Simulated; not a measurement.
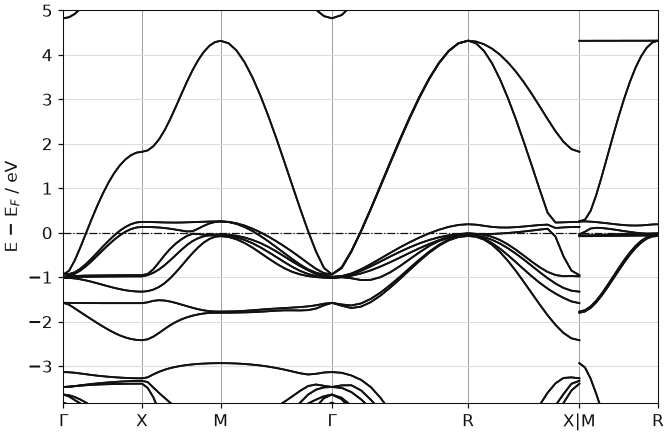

Band structure. Energies are counted from the Fermi level.

What lattice type does the k path imply?

Answer. A simple cubic lattice: the path Γ–X–M–Γ–R–X|M–R runs through the special points of its Brillouin zone.

The material is cubic perovskite-type NaPdO₃, space group Pm-3m (No. 221), 5 atoms in the cell; cubic a = 3.991 Å.

Method: LDA, built-in PAW, spin-orbit coupling, no magnetisation, 5×5×5 k mesh, 420 eV cutoff, Fermi-Dirac smearing of 0.05 eV.

Is there a gap at the Fermi level?

Answer. A metal: bands cross the Fermi level along this path.

The PAW data sets were made with another functional. The k mesh is thin for a metal, so its Fermi level is uncertain. The cell is at −12 GPa in this functional. The cell comes from a database of computed structures, and whether it is the stable form of this composition wasn't checked. Bands are joined in order of energy, so crossings between the computed points show as kinks or gaps.

The LDA band structure with spin-orbit coupling behind this (5 atoms in its input) took 16 s on 2 threads of Intel Xeon Platinum 8488C (Sapphire Rapids), with a peak memory of 0.63 GiB. The host was shared, so the time is rough. The program was a development build.
